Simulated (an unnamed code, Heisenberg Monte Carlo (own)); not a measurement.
# From J_ij to an ordering temperature, by hand: EuF2

Task: from a short table of exchange couplings for EuF2, derive the molecular field and what follows from it.

Calculated with the unnamed code; LDA with U = 6 eV on Eu f; plane-wave spin-polarised DFT, collinear, default PAW files, exchange couplings from one run's states.

**Measured values to reproduce.**

For EuF2, cubic fluorite (earlier literature), “Antiferromagnetic Order in the Rare Earth Halide Perovskites CsEuBr3 and CsEuCl3” (2022, arxiv:2207.14330) quotes earlier work: ordering temperature (Neel temperature) 1 K [literature value quoted for comparison].

The database entry behind the starting cell differs from later determinations by our own check (about 0.8 % short), so it need not match the best structure at ambient conditions.

In doubt: couplings from runs with rigid moments are approximate, which bears on exchange couplings and what follows from them.

### 1. Starting point

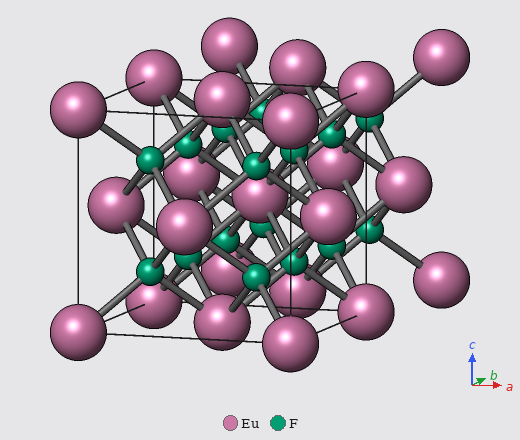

The starting structure, seen slightly off an axis (europium pink, fluorine teal). 1×2×1 cells are drawn. This picture shows the conventional cell, with its axes. Some periodic images of atoms are drawn too.

As a file:

```cif
data_structure
_symmetry_space_group_name_H-M 'P 1'
_symmetry_Int_Tables_number 1
_cell_length_a 4.0984
_cell_length_b 8.1968
_cell_length_c 7.0986
_cell_angle_alpha 30.000
_cell_angle_beta 54.736
_cell_angle_gamma 60.000
_cell_volume 97.35
loop_
_atom_site_label
_atom_site_type_symbol
_atom_site_fract_x
_atom_site_fract_y
_atom_site_fract_z
_atom_site_occupancy
Eu1 Eu 0.00000 0.00000 0.00000 1
Eu2 Eu 0.00000 0.50000 0.00000 1
F3 F 0.25000 0.00000 0.25000 1
F4 F 0.25000 0.50000 0.25000 1
F5 F 0.75000 0.00000 0.75000 1
F6 F 0.75000 0.50000 0.75000 1
```

### 2. What the run gave

input.yaml reads:

```yaml
crystal:
  lattice:
    - [0.0, 2.898, 2.898]
    - [5.796, 0.0, 5.796]
    - [5.796, 2.898, 2.898]
  atoms:
    - { symbol: Eu, position: [0.0, 0.0, 0.0], spin: 6.8 }
    - { symbol: Eu, position: [0.0, 0.5, 0.0], spin: -6.8 }
    - { symbol: F, position: [0.25, 0.0, 0.25] }
    - { symbol: F, position: [0.25, 0.5, 0.25] }
    - { symbol: F, position: [0.75, 0.0, 0.75] }
    - { symbol: F, position: [0.75, 0.5, 0.75] }
magnetization:
  spin_polarized: true
kpoints:
  mp_grid: { grid: [8, 4, 8] }
  band_path:
    path:
      - [0.0, 0.0, 0.0]
      - [0.0, 0.5, 0.0]
      - [0.5, 1.0, 0.5]
      - [0.0, 0.0, 0.0]
      - [0.0, 0.5, 0.5]
      - [0.0, 1.0, 0.5]
      - [0.5, 1.5, 1.0]
    npoints: 11
hamiltonian:
  xc: lda
  hubbard:
    sites: [{ species: Eu, l: f, u_eff: 6.0 }]
    projectors: ortho-atomic
scf:
  occupations: { method: fermi_dirac, width: 0.05 }
  lower_state_search: "off"
output:
  write_bands: true
  eigenstates:
    nscf_kmesh: { grid: [8, 4, 8] }
    top_band: c93
    exchange_couplings: { magnetic: [{ species: Eu }] }
checkpoint:
  read: ground.run
```

The run is started by

```sh
> dft run input.yaml --threads 4 --pin off --max-ram 8192MiB --backend cpu --events-out ev --progress --plain --runs-dir out
```

Numbers of over 12 decimals in the logs are rounded to 6 here.

The program printed:

```text
[...]
k-point 1 ↑: bands = [... 27 lower, 8.6670, 8.6819, 8.6969, 8.7849, 11.3928, 12.3058, 14.0929, 14.2647, ... 11 higher]
  k-point 2 ↑: bands = [... 27 lower, 8.6223, 8.6554, 8.7034, 8.7833, 12.3623, 12.7041, 14.0678, 14.2917, ... 11 higher]
  k-point 38 ↓: bands = [... 27 lower, 8.6397, 8.6397, 8.6551, 8.8724, 12.3040, 12.8233, 14.5615, 14.7636, ... 11 higher]
Occupation matrices written to <dir>
[key lines of the parts left out:]
SCF converged after 2 iterations
Magnetization: 0.0000 μB (31.0000 up, 31.0000 down)
Free energy (F): -20317.665800 eV
Fermi energy:    10.039845 eV
```

The job ended after 3.4 min (4 threads of Arm Neoverse V1, shared host; peak memory 2.6 GiB).

This run about the antiferromagnetic state, at constrained moments, gave the couplings below. The convention is E = −Σ J_ij e_i·e_j over ordered pairs of unit vectors, so every pair counts twice and J > 0 favours parallel moments. The Eu atoms that carry the moments see the same couplings, so one of them stands for all; s is +1 for neighbours whose moment is parallel in this state and −1 for opposed ones.

| distance (Å) | neighbours z | s | J (meV) |
| --- | --- | --- | --- |
| 4.10 | 4 | +1 | 0.00412 |
| 4.10 | 8 | -1 | -0.0356 |
| 5.80 | 6 | +1 | -0.00207 |

Shells beyond 5.80 Å are left out: from this cut on the running sum stays, over the next shells, within 2.5 % of the sum out to 10.8 Å, so closeness to the program's value is partly built in; the exercise shows the formula.

### 3. Mean-field temperature

In mean field each spin sees h = 2 J₀ m along its own direction, with J₀ = Σ z s J (the 2 comes from counting each pair twice). For classical unit spins m = coth x − 1/x with x = h/k_BT, which is x/3 for small x, so order sets in at k_BT = 2 J₀/3.

| distance (Å) | z × s × J | term (meV) | running J₀ (meV) | 2 J₀/3k_B (K) |
| --- | --- | --- | --- | --- |
| 4.10 | 4 × (+1) × (0.00412) | 0.0165 | 0.0165 | 0.127 |
| 4.10 | 8 × (-1) × (-0.0356) | 0.285 | 0.301 | 2.33 |
| 5.80 | 6 × (+1) × (-0.00207) | -0.0124 | 0.289 | 2.23 |

With k_B = 0.08617 meV/K: T = 2 × 0.2889 / (3 × 0.08617) = 2.23 K. The program, summing all shells, gives 2.24 K.

### 4. Energies of other orders

The energy of a collinear order is −Σ z s J a spin, with the signs s of that order. Summed by program over every pair out to 10.8 Å, against the free energies of self-consistent runs at a smearing of 0.05 eV (meV a magnetic atom, above «antiferro q=(0,1/2,1/2) +−»; q in fractions of the reciprocal vectors of the smallest cell):

| typed order | from the couplings | self-consistent | largest moment (μB) |
| --- | --- | --- | --- |
| antiferro q=(0,0,1/2) +− | 0.275 | 0.0443 | 6.77 |
| ferro + | 0.565 | 0.309 | 6.77 |

### 5. Summary of results

* J₀ from the table: 0.289 meV
* mean-field temperature by hand: 2.23 K
* mean-field temperature of the program: 2.24 K

The table gives J₀ = 0.289 meV and a mean-field temperature of 2.23 K, 0.087 % from the program's value. Summed by distance, the neighbours at 4.10 Å support the order most, with 0.301 meV. The couplings miss the energies of the other orders by up to 522 %; leaving out the last 1 Å of pairs moves the sums by under 0.01 meV. Fluctuations lower the estimate: 1.59 K by Tyablikov, 1.62 K by Monte Carlo (own code), smoothed heat-capacity peak and 1.78 K by its susceptibility peak, against 2.24 K in mean field. Possible causes of the miss against experiment: the U used is a customary value; the sums over empty bands are not converged.

Caveats: The temperatures are classical; the common factor (S+1)/S = 1.3 would raise each of them and widen every miss. On simple test lattices, Monte Carlo cells of this size put the heat-capacity peak about 5 % under the transition. In sibling runs with other settings (the kind of rotation and strain; 1 of 7 at rigid moments) the mean-field temperature, where this order stays the lowest by its couplings, runs from 1.81 to 4.15 K; it is not, or not firmly, in 1 (rigid moments). This exercise is set only for crystals whose listed pairs give the program's mean-field value within 4 %, so that agreement is no test of the method. Temperatures are for classical spins of fixed length. Couplings of f moments are uncertain: rigid ones can be several times the constrained ones, and both can miss. Leaving out the upper third of the empty bands moves the rigid couplings of this run by 18 % of the largest, so the sums are far from converged. The cell is a database entry; whether it is the phase that this substance takes at low temperature was not checked, so the results belong to this structure alone. The program's own search for lower states was off in the run that this rests on. The 4f shell is half filled, so it carries no orbital moment to first order.

Computed beside measured:

```
                quantity  measured  mean field, by hand      Tyablikov  Monte Carlo (own code), smoothed heat-capacity peak  its susceptibility peak
ordering temperature (K)         1       2.2 (+123.5 %)  1.6 (+59.4 %)                                        1.6 (+62.0 %)            1.8 (+78.3 %)
```

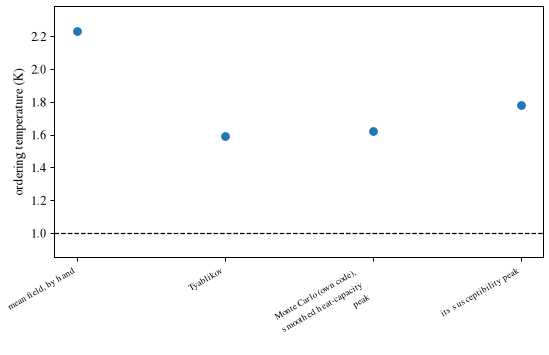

The ordering temperature by level; the dashed line is the measured value.

Measured values from arxiv:2207.14330 (2022).

**Verdict.** For the ordering temperature, of the levels listed nearest comes Tyablikov (+59.4 %) and farthest mean field, by hand (+123.5 %). No cell relaxation is part of this session. Limits of convergence are named above.

[Logs and program files are shortened in this print: banners, set-up blocks, solver, clock and traceback lines can be left out without a mark of their own.]

[Logs are printed without paths, hosts, clocks, repeated set-up lines and the standing remarks that a program may print on its own settings, such as how far it seeks lower states.]

[Hosts, paths, dates, database ids (printed as entryN), source tags and the programs' standing remarks are cut or masked in the printed files.]

[Where a cell is said to come from a database of computed structures, the database is the Materials Project.]
